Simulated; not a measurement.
# Al3Ni2: energy landscapes

This session takes Al3Ni2 and sets out to disturb the structure and relax it again and break the symmetry and see whether a relaxation comes back.

Program: an electronic-structure code. Level of theory: DFT PBEsol, scalar-relativistic, plane waves, PAW. These are calculated values, not measurements.

1 further run of the same task is left out (set aside as unsound or not needed).

## 1. Starting point

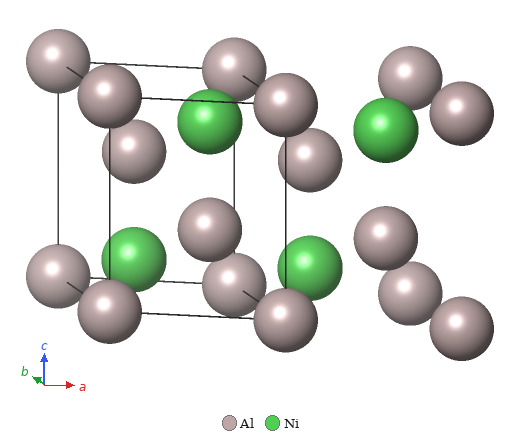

Start, viewed slightly off an axis; aluminium light grey, nickel green. 2×1×1 cells are drawn. Atoms on the faces are drawn again on the opposite ones.

Structure file:

```
CELL_PARAMETERS angstrom
4.00314 0.00000 0.00000
-2.00157 3.46682 0.00000
0.00000 0.00000 4.85946
ATOMIC_POSITIONS crystal
Al 0.00000 0.00000 0.00000
Al 0.33333 0.66667 0.64778
Al 0.66667 0.33333 0.35222
Ni 0.33333 0.66667 0.14557
Ni 0.66667 0.33333 0.85443
```

It goes back to an entry of the Materials Project, which need not be the stable form.

It is the result of an earlier relaxation at this level (volume 13.49 Å³/atom; gap on the mesh: none (metal)).

## 2. Zero of the scan

input.yaml

```yaml
crystal:
  lattice:
    - [4.0031396382, 0.0, 0.0]
    - [-2.0015698191, 3.4668206216, 0.0]
    - [0.0, 0.0, 4.8594646073]
  atoms:
    - { symbol: Al, position: [0.0, 0.0, 0.0] }
    - { symbol: Al, position: [0.3333333333, 0.6666666667, 0.6477829059] }
    - { symbol: Al, position: [0.6666666667, 0.3333333333, 0.3522170941] }
    - { symbol: Ni, position: [0.3333333333, 0.6666666667, 0.1455709067] }
    - { symbol: Ni, position: [0.6666666667, 0.3333333333, 0.8544290933] }
basis:
  ecutwfc: 420
kpoints:
  mp_grid: { grid: [12, 12, 8] }
hamiltonian:
  xc: pbesol
scf:
  occupations: { method: gaussian, width: 0.15 }
output:
  forces: true
  stress: true
  eigenvalues: true
  write_density: true
  write_potential: true
  elf: true
  volumetric_format: npy
```

On the command line:

```console
$ dft run input.yaml --threads 2 --pin off --max-ram 5120MiB --backend cpu --events-out ev --progress --plain --runs-dir out
```

Log, shortened:

```text
Warning: RAYON_NUM_THREADS=2 ignored (pool sized by the plan → 2); use --threads N
[...]
Pseudopotentials: kind: paw
Pseudopotential: Al, paw, valence charge 3, recommended cutoff 420 eV (normal), Al.paw
Pseudopotential: Ni, paw, valence charge 18, recommended cutoff 420 eV (normal), Ni.paw
Functional definition: PBEsol
[...]
Crystal: 5 atoms, lattice volume = 67.440 Å³
Basis set: ecut = 420 eV, 1325 PW (Γ), exchange–correlation on 54×54×72 points (8 copies of the dense FFT grid, shifted against one another)
Bands: 28, of which v1, the nominal top of the filled ones, is band 23 counted from 1 (22 counted from 0)
Symmetry: 12 space group operations
Space group: P-3m1 (ITA 164), of the structure as read, at distance tolerance 4.1e-5 Å
[...]
SCF converged after 7 iterations
Free energy (F): -13186.704195 eV
[...]
E sigma→0 (E₀):  -13186.697140 eV
Entropy (-TS):   -0.014110 eV (-2.822 meV/atom)
Fermi energy:    11.284000 eV
[...]
--- Forces (eV/Å), atoms counted from 1 ---
  atom   1  Al    -0.00000000    -0.00000000     0.00000000
  atom   2  Al    -0.00000000    -0.00000000    -0.00276447
  atom   3  Al     0.00000000     0.00000000     0.00276447
  atom   4  Ni     0.00000000     0.00000000     0.00000991
  atom   5  Ni     0.00000000    -0.00000000    -0.00000991
[...]
--- Stress (GPa, compression-positive) ---
       -0.008019      -0.000000      -0.000000
       -0.000000      -0.008019      -0.000000
       -0.000000      -0.000000       0.036792
  P = ⅓ Tr σ = 0.0069 GPa (0.069 kbar)
--- Band table (eV; the first three rows and the last of 131) ---
[... band rows left out ...]
[...]
```

It took 8.6 s on 2 threads of Arm Neoverse V1, shared host; peak memory 0.46 GiB.

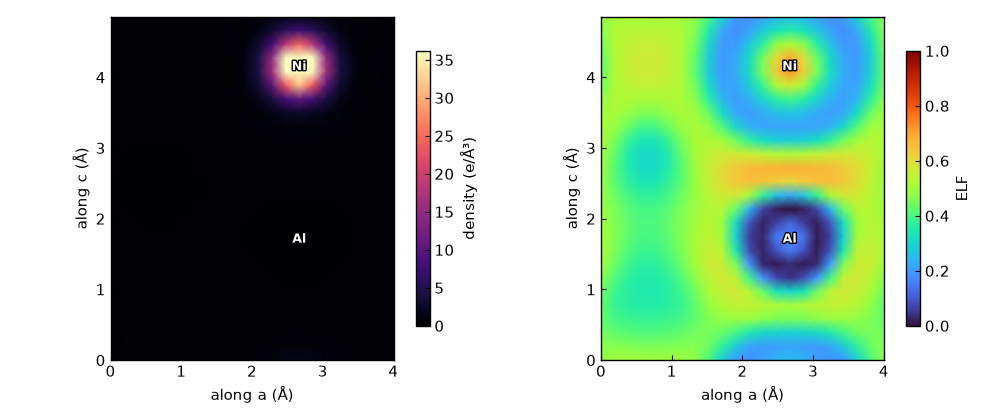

Density (left) and ELF (right) in a lattice plane of the grid's cell (edges 4.00 and 4.86 Å, at 0.333 of the third edge), which holds Al and Ni. Only atoms in the plane are labelled; the density scale stops at 36.19 e/Å³. Both are smooth fields of the valence electrons: close to the nuclei they are not physical.

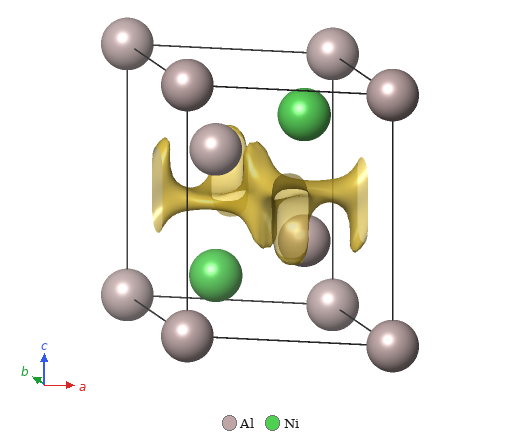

Surface of ELF = 0.63, drawn in one cell.

The highest ELF values outside the cores: 0.69 on the Al–Al line, 1.3 Å from Al; 0.68 on the Al–Ni line, 1.0 Å from Al.

The reference gives a free energy of -13186.7042 eV, pressure 0.01 GPa, largest force 0.003 eV/Å and gap on the mesh none (metal).

## 3. Breaking the symmetry

Cell sheared at random, sigma 0.01, atoms nudged by 0.01 Å. Displacements in the unstrained cell, with the mean shift removed:

```csv
atom,ux (Å),uy (Å),uz (Å)
Al1,-0.001,0.011,-0.009
Al2,0.008,0.001,0.001
Al3,-0.008,-0.001,-0.011
Ni4,-0.013,0.001,0.021
Ni5,0.014,-0.012,-0.002
```

Strain (xx, yy, zz, yz, xz, xy; engineering shear): (0.0038, -0.0037, -0.0001, -0.0023, 0.0004, 0.0071).

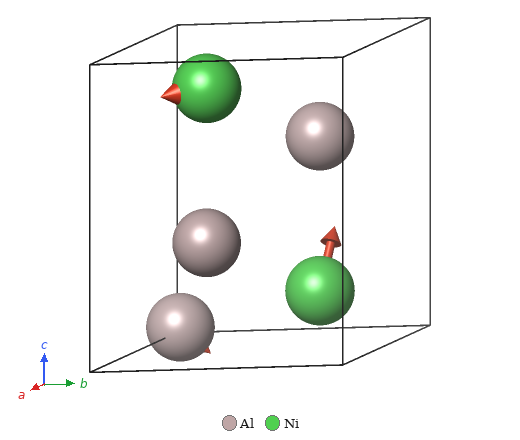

The displacements as arrows, enlarged. Each atom of the cell is drawn once.

## 4. Single point of the disturbed structure

input.yaml

```yaml
crystal:
  lattice:
    - [4.0182222693, 0.01417796, 0.0007114447]
    - [-1.9968326611, 3.4468668937, -0.0043284097]
    - [0.0008636322, -0.0055685412, 4.8591881995]
  atoms:
    - { symbol: Al, position: [0.0012325542, 0.0031031099, -0.0018277588] }
    - { symbol: Al, position: [0.3355601883, 0.6669916876, 0.6479117202] }
    - { symbol: Al, position: [0.6645753905, 0.3331853529, 0.3499805435] }
    - { symbol: Ni, position: [0.3301401526, 0.6668648246, 0.1498232557] }
    - { symbol: Ni, position: [0.6684917144, 0.329855025, 0.8541122393] }
basis:
  ecutwfc: 420
kpoints:
  mp_grid: { grid: [12, 12, 8] }
hamiltonian:
  xc: pbesol
scf:
  occupations: { method: gaussian, width: 0.15 }
output:
  forces: true
  stress: true
  eigenvalues: true
```

On the command line:

```console
$ dft run input.yaml --threads 2 --pin off --max-ram 5120MiB --backend cpu --events-out ev --progress --plain --runs-dir out
```

Log, shortened:

```text
Warning: RAYON_NUM_THREADS=2 ignored (pool sized by the plan → 2); use --threads N
[...]
Pseudopotentials: kind: paw
Pseudopotential: Al, paw, valence charge 3, recommended cutoff 420 eV (normal), Al.paw
Pseudopotential: Ni, paw, valence charge 18, recommended cutoff 420 eV (normal), Ni.paw
Functional definition: PBEsol
[...]
Crystal: 5 atoms, lattice volume = 67.439 Å³
[...]
  atom   2  Al    -0.06874753    -0.05182873     0.06553148
  atom   3  Al     0.06780536     0.04894587     0.14706242
  atom   4  Ni     0.10354336     0.03155657    -0.24711943
  atom   5  Ni    -0.13488672     0.14410472    -0.00400328
[...]
--- Stress (GPa, compression-positive) ---
       -0.728075      -0.869019       0.130164
       -0.869019       0.674647       0.219296
        0.130164       0.219296       0.214632
  P = ⅓ Tr σ = 0.0537 GPa (0.537 kbar)
--- Band table (eV; the first three rows and the last of 580) ---
[... band rows left out ...]
[...]
```

Wall time 50 s (2 threads of Arm Neoverse V1, shared host); peak memory 0.99 GiB.

(Part 1 of 3 ends here.)
